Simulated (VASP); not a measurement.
# Density of states of PtTe₂

Moncheite (PtTe₂) in the trigonal space group P3̄m1, a = 4.017 Å and c = 5.122 Å. An LDA calculation by VASP (8 × 8 × 6 k-points). The cell was relaxed with LDA. Zero is the Fermi level.

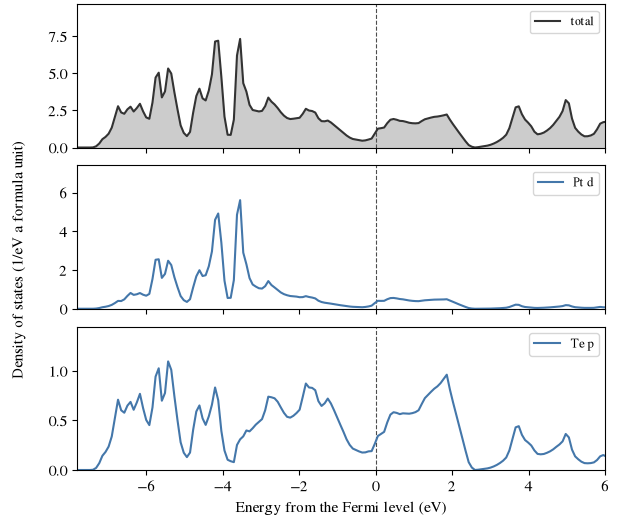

The density of states at the Fermi level is 1.0 per eV and formula unit. The filled states reach without a break from zero down to about −7.3 eV and hold 18 electrons a formula unit; taken together they are mainly Pt d (about 45 %). The uppermost eV alone is a mix of Te p (35 %) and Pt d (20 %). The run's other 4 electrons a formula unit lie deeper. Shares are parts of the total, and like the curves by orbital they count only what lies inside spheres round the atoms. No spin–orbit coupling is included, which for Pt and Te changes the states noticeably.

Run time: 52 s on 2 MPI ranks of AMD EPYC 7R43 (Zen 3), shared host (VASP, SCF and DOS, LDA, Te2Pt, 3 atoms, k-mesh 8×8×6, cutoff 400 eV).
